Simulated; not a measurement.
# Charge states of La_Al in AlN

La on an Al site (La_Al) in AlN (P6₃mc), in a supercell of 72 atoms, by r²SCAN. Formation energies are given with chemical potentials of the pure elements. For Al that is the Al-rich limit. Other conditions shift all charge states alike, by an amount that depends on the compounds of La too. The solid line is the lowest formation energy, dotted lines continue each charge state, and the slope is the charge.

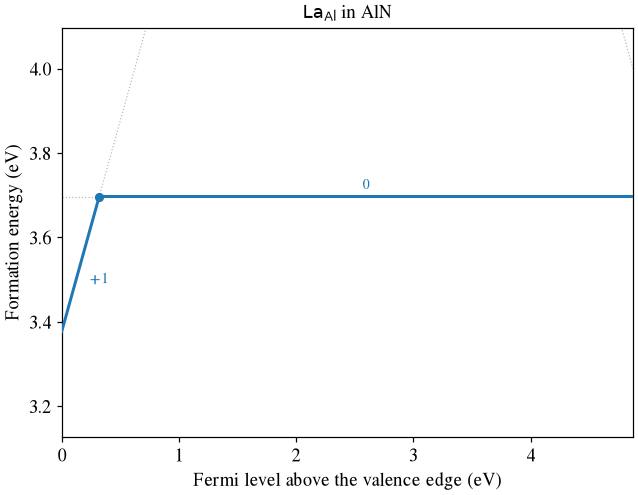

**Which charge state is the lowest with the Fermi level 2.9 eV above the valence edge, and what does the defect cost there?** 0, at 3.70 eV.

**Where is the level ε(+1/0)?** 0.32 eV above the valence edge, which is 4.56 eV below the conduction edge.

**Does it act as a donor or an acceptor when the Fermi level is in the middle of the gap?** Neither: it is neutral there.

Charge states from +1 to −1 were run. The corrections for finite cell size reach 0.65 eV. The gap is 4.88 eV in r²SCAN, as a rule still less than the measured one. La is taken from the pure element. If one of its compounds is more stable under these conditions, the defect costs more, by the same amount in every charge state.

Values given without a source come from calculations.

Wall times in the study that this comes from, which may hold more runs than are used here, all on 4 threads of Arm Neoverse V1, shared host:

| run | level | formula | atoms | charge | k-mesh | cutoff | runs | wall time |
| --- | --- | --- | --- | --- | --- | --- | --- | --- |
| relaxation of atoms | r2SCAN, spin-polarised | LaAl35N36 | 72 | -1 | 1×1×1 | 500 eV | 1 | 6.4 min |
| relaxation of atoms | r2SCAN | LaAl35N36 | 72 | 0 | 1×1×1 | 500 eV | 1 | 2 min |
| relaxation of atoms | r2SCAN, spin-polarised | LaAl35N36 | 72 | +1 | 1×1×1 | 500 eV | 1 | 11 min |
| relaxation of atoms and bands | r2SCAN | AlN | 8 | 0 | 3×3×1 | 500 eV | 1 | 11 s |
| SCF and fields at the nuclei, from a saved state | r2SCAN, spin-polarised | LaAl35N36 | 72 | -1 | 2×2×2 | 500 eV | 1 | 3.9 min |
| SCF, from a saved state | r2SCAN | LaAl35N36 | 72 | 0 | 2×2×2 | 500 eV | 3 | 69 to 80 s each |
| SCF and fields at the nuclei, from a saved state | r2SCAN, spin-polarised | LaAl35N36 | 72 | +1 | 2×2×2 | 500 eV | 1 | 3.5 min |
| SCF and bands | r2SCAN | AlN | 8 | 0 | 6×6×2 | 500 eV | 1 | 7.6 s |
| place-levels (post-processing) | r2SCAN | LaAl35N36 | 72 | 0 | – | – | 1 | 0.37 s |

Each time is that of one step. Some steps read the files of earlier runs, which need not all be listed here.
